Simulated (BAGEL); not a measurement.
# CH4 (methane), run twice

Aim: a single-point energy of CH4 (methane) at NEVPT2(8,8)/ANO-RCC-VTZP (DKH2, density fitting with svp-jkfit, micro iterations 10).

Program for the calculation: BAGEL 1.2.2.

**Experimental background.**

For the antisymmetric C–H stretch $\nu_3$ of CH$_4$, operando infrared (DRIFTS) spectra give $3016\ \mathrm{cm^{-1}}$ at 503 K for product gas over a Ni–Ga/SiO$_2$ catalyst [1]. The methane band followed over Pd/CeO$_2$ at 473 K in an electric field is at $3016.6\ \mathrm{cm^{-1}}$ [2]. Raman spectra of a natural gas mixture enclosed in fluorite, at room temperature, put $\nu_3$ at $3013\ \mathrm{cm^{-1}}$, as a weak, broad peak [3]; that breadth may account for the difference. The same spectra show the symmetric stretch $\nu_1$ at $2911\ \mathrm{cm^{-1}}$ and the overtone $2\nu_2$ at $3064\ \mathrm{cm^{-1}}$ [3]. This $\nu_1$ is a few wavenumbers below the usual value for dilute methane.

Anharmonicity decides the comparison for the stretches: it lowers them by roughly 4 % from their harmonic values, far more than the spread in $\nu_3$.

The bend $\nu_2$ appears near $1535\ \mathrm{cm^{-1}}$ in coherent Raman spectra at room temperature and atmospheric pressure. This is the centre of an unresolved Q branch, which moves by about $5\ \mathrm{cm^{-1}}$ either way with probe delay [6], so it tests a calculated bend only to within several wavenumbers.

The rotational constants come from high-resolution infrared spectra of deuterated species and need the matching isotopic masses. In the ground vibrational state, $B_0$ is $3.880\ \mathrm{cm^{-1}}$ for CH$_3$D and $3.278 \pm 0.001\ \mathrm{cm^{-1}}$ for CD$_3$H [4]. For CH$_2$D$_2$, $A_0$, $B_0$ and $C_0$ are 4.303, 3.504 and $3.049\ \mathrm{cm^{-1}}$ [5]. The upper state of its C-type band, tentatively assigned as $\nu_3+\nu_6$, has $A$, $B$ and $C$ of 4.255, 3.590 and $3.151\ \mathrm{cm^{-1}}$ [5]; these do not describe the ground-state structure.

At the carbon K-edge, X-ray absorption of neutral CH$_4$ is strongest at 288.0 eV, assigned to C1s→3p. A weak feature at 287.0 eV is assigned to C1s→3s, made visible by vibronic coupling, and C1s→3d absorption begins at 288.7 eV, where the higher $n$p structure ends [7]. A dipole calculation at the fixed tetrahedral geometry gives the 3s line no intensity, so only its energy can be compared, and the measured peak includes vibrational excitation on top of the electronic transition.

Sources

[1] "Structure and Role of a Ga-Promoter in Ni-Based Catalysts for the Selective Hydrogenation of CO2 to Methanol" (2024, doi:10.1021/jacsau.3c00677)
[2] "Surface Protonics Promotes Catalysis" (2016, doi:10.1038/srep38007)
[3] "Phase transitions in natural C-O-H-N-S fluid inclusions - implications for gas mixtures and the behavior of solid H2S at low temperatures" (2021, doi:10.1038/s41467-021-27269-6)
[4] "Some Vibrational-Rotational Bands of Deuterated Methanes" (1959, doi:10.6028/jres.063A.007)
[5] "Analysis of Two Infrared Bands of CH2D2" (1963, doi:10.6028/jres.067A.004)
[6] "The ro-vibrational $\nu_2$ mode spectrum of methane investigated by ultrabroadband coherent Raman spectroscopy" (2023, arXiv:2307.12740)
[7] "Few-femtosecond electronic and structural rearrangements of CH$_4^+$ driven by the Jahn-Teller effect" (2023, arXiv:2311.14013)

This is context; the session makes no direct comparison.

## Step 1: The system as given

The species is CH4 (5 atoms), typed as a singlet with charge 0. As SMILES, `C`. The shape is that of a PBE0-D4/def2-TZVP optimisation.

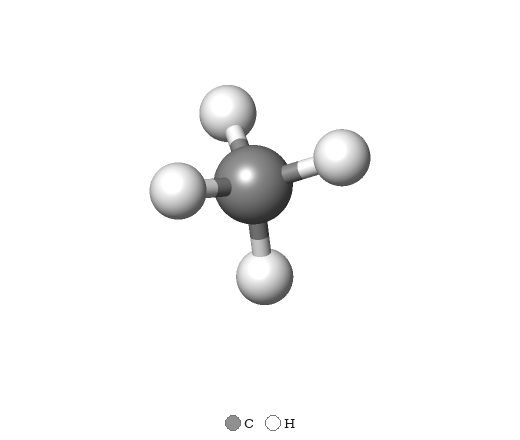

The structure, seen from a chosen angle (carbon grey, hydrogen white).

## Step 2: Try one

Contents of job.json:

```json
{ "bagel" : [

{
  "title" : "molecule",
  "basis" : "ano-rcc-vtzp.json",
  "df_basis" : "svp-jkfit",
  "angstrom" : false,
  "dkh" : true,
  "geometry" : [
    { "atom" : "C", "xyz" : [    0.000000,    0.000000,    0.000000 ] },
    { "atom" : "H", "xyz" : [    0.159000,   -0.243200,    1.050200 ] },
    { "atom" : "H", "xyz" : [   -1.006700,    0.395200,   -0.132900 ] },
    { "atom" : "H", "xyz" : [    0.119700,   -0.899500,   -0.603300 ] },
    { "atom" : "H", "xyz" : [    0.728100,    0.747400,   -0.313900 ] }
  ]
},
{
  "title" : "hf"
},
{
  "title" : "casscf",
  "nstate" : 1,
  "nact" : 8,
  "nclosed" : 1,
  "thresh" : 1.0e-5,
  "maxiter" : 77,
  "fci_algorithm" : "knowles",
  "natocc" : true,
  "maxiter_micro" : 10
},
{
  "title" : "nevpt2",
  "nstate" : 1,
  "nact" : 8,
  "nclosed" : 1,
  "thresh" : 1.0e-5,
  "maxiter" : 77,
  "fci_algorithm" : "knowles",
  "natocc" : true,
  "maxiter_micro" : 10,
  "ncore" : 1
}

]}
```

The basis set ANO-RCC-VTZP is read from a file made from the Basis Set Exchange's data (not shown).

Started as:

```sh
BAGEL_NUM_THREADS=1 BAGEL job.json > job.out
```

The program printed:

```text
* using 1 threads per process

  ===============================================================
  ===============================================================

  *** Geometry ***

  { "atom" : "C", "xyz" : [      0.000000,      0.000000,      0.000000 ] },
  { "atom" : "H", "xyz" : [      0.159000,     -0.243200,      1.050200 ] },
  { "atom" : "H", "xyz" : [     -1.006700,      0.395200,     -0.132900 ] },
  { "atom" : "H", "xyz" : [      0.119700,     -0.899500,     -0.603300 ] },
  { "atom" : "H", "xyz" : [      0.728100,      0.747400,     -0.313900 ] },

  Number of auxiliary basis functions:      147

  Since a DF basis is specified, we compute 2- and 3-index integrals:
    o Being stored without compression. Storage requirement is 0.009 GB

  Number of basis functions:       86
  Number of electrons      :       10

    * METHOD: MOLECULE                             0.08

[... 13 lines left out ...]
    * SCF iteration converged.
[... 1 line left out ...]
    * Permanent dipole moment:
[... 22 lines left out ...]
    * Second-order optimization converged. *

     guess   0:   closed 1111....             open ........

  === FCI iteration ===

      0  0       -38.13035342     7.43e-03      0.00
      1  0       -38.19527377     1.68e-03      0.00
      2  0       -38.19752002     2.59e-04      0.00
      3  0       -38.19756798     3.48e-05      0.00
      4  0 *     -38.19756882     7.00e-06      0.00

     * ci vector, state   0, <S^2> = -0.0000
       2222....     0.9915204550

    * METHOD: CASSCF                               0.79

    * freezing 1 orbital

  === DF-NEVPT2 calculation ===

    * 3-index integral transformation done
    * assembly done

      NEVPT2 correlation energy:   -0.1306495757      0.07

          (+0)      0.0000000000
          (+0)'     0.0000000000
          (+1)      0.0000000000
          (+1)'     0.0000000000
          (+2)      0.0000000000
          (-1)      0.0000000000
          (-1)'    -0.0120872995
          (-2)     -0.1185622762

      NEVPT2 total energy:        -38.3282183957

    * METHOD: NEVPT2                               9.31

  ===============================================================
```

Run time: 11 s. Hardware: 1 thread of Arm Neoverse V1, shared host; peak memory 0.55 GiB.

## Step 3: Diagnosis

The run finished; that doesn't make the result usable.

What is wrong: the coordinates are read in the wrong unit, so the molecule is scaled by the ratio of bohr to ångström. As the program read them, the closest atoms are 0.58 Å apart, against 1.09 Å in the sound input.

## Step 4: The mended input

Contents of job.json:

```json
{ "bagel": [

{
  "title": "molecule",
  "basis": "ano-rcc-vtzp.json",
  "df_basis": "svp-jkfit",
  "angstrom": true,
  "dkh": true,
  "geometry": [
    { "atom": "C", "xyz": [    0.000000,    0.000000,    0.000000 ] },
    { "atom": "H", "xyz": [    0.159000,   -0.243200,    1.050200 ] },
    { "atom": "H", "xyz": [   -1.006700,    0.395200,   -0.132900 ] },
    { "atom": "H", "xyz": [    0.119700,   -0.899500,   -0.603300 ] },
    { "atom": "H", "xyz": [    0.728100,    0.747400,   -0.313900 ] }
  ]
},
{ "title": "hf" },
{
  "title": "casscf",
  "nstate": 1,
  "nact": 8,
  "nclosed": 1,
  "thresh": 1.0e-5,
  "maxiter": 200,
  "fci_algorithm": "knowles",
  "natocc": true,
  "maxiter_micro": 10
},
{
  "title": "nevpt2",
  "nstate": 1,
  "nact": 8,
  "nclosed": 1,
  "thresh": 1.0e-5,
  "maxiter": 200,
  "fci_algorithm": "knowles",
  "natocc": true,
  "maxiter_micro": 10,
  "ncore": 1
}

]}
```

The basis set ANO-RCC-VTZP is read from a file made from the Basis Set Exchange's data (not shown).

Started as:

```sh
BAGEL_NUM_THREADS=1 BAGEL job.json > job.out
```

The program printed:

```text
* using 1 threads per process

  ===============================================================
  ===============================================================

  *** Geometry ***

  { "atom" : "C", "xyz" : [      0.000000,      0.000000,      0.000000 ] },
  { "atom" : "H", "xyz" : [      0.300466,     -0.459581,      1.984590 ] },
  { "atom" : "H", "xyz" : [     -1.902387,      0.746820,     -0.251145 ] },
  { "atom" : "H", "xyz" : [      0.226200,     -1.699809,     -1.140072 ] },
  { "atom" : "H", "xyz" : [      1.375910,      1.412381,     -0.593185 ] },

  Number of auxiliary basis functions:      147

  Since a DF basis is specified, we compute 2- and 3-index integrals:
    o Being stored without compression. Storage requirement is 0.009 GB

  Number of basis functions:       86
  Number of electrons      :       10

    * METHOD: MOLECULE                             0.08

[... 13 lines left out ...]
    * SCF iteration converged.
[... 1 line left out ...]
    * Permanent dipole moment:
[... 22 lines left out ...]
    * Second-order optimization converged. *
[... 3 lines left out ...]
  === FCI iteration ===

      0  0       -40.22966737     6.17e-03      0.00
      1  0       -40.30682624     2.10e-03      0.00
      2  0       -40.31312884     6.41e-04      0.00
      3  0       -40.31365888     1.55e-04      0.00
      4  0       -40.31369188     3.09e-05      0.00
      5  0 *     -40.31369320     8.48e-06      0.00

     * ci vector, state   0, <S^2> = 0.0000
       2222....    -0.9803060211
       222.2...     0.0614357053
       2.22..2.     0.0594727899
       22.2.2..     0.0507678327

    * METHOD: CASSCF                               0.76

    * freezing 1 orbital

  === DF-NEVPT2 calculation ===

    * 3-index integral transformation done
    * assembly done

      NEVPT2 correlation energy:   -0.1089786761      0.06

          (+0)      0.0000000000
          (+0)'     0.0000000000
          (+1)      0.0000000000
          (+1)'     0.0000000000
          (+2)      0.0000000000
          (-1)      0.0000000000
          (-1)'    -0.0278449120
          (-2)     -0.0811337641

      NEVPT2 total energy:        -40.4226718725

    * METHOD: NEVPT2                               9.53

  ===============================================================
```

It took 11 s on 1 thread of Arm Neoverse V1, shared host; peak memory 0.55 GiB.

## Step 5: What came out

Level: NEVPT2(8,8)/ANO-RCC-VTZP (DKH2, density fitting with svp-jkfit, micro iterations 10).

| quantity | value |
| --- | --- |
| total energy | -40.42267 Eh |

**Reading.** The first attempt's energy was +56.993 eV off this one.
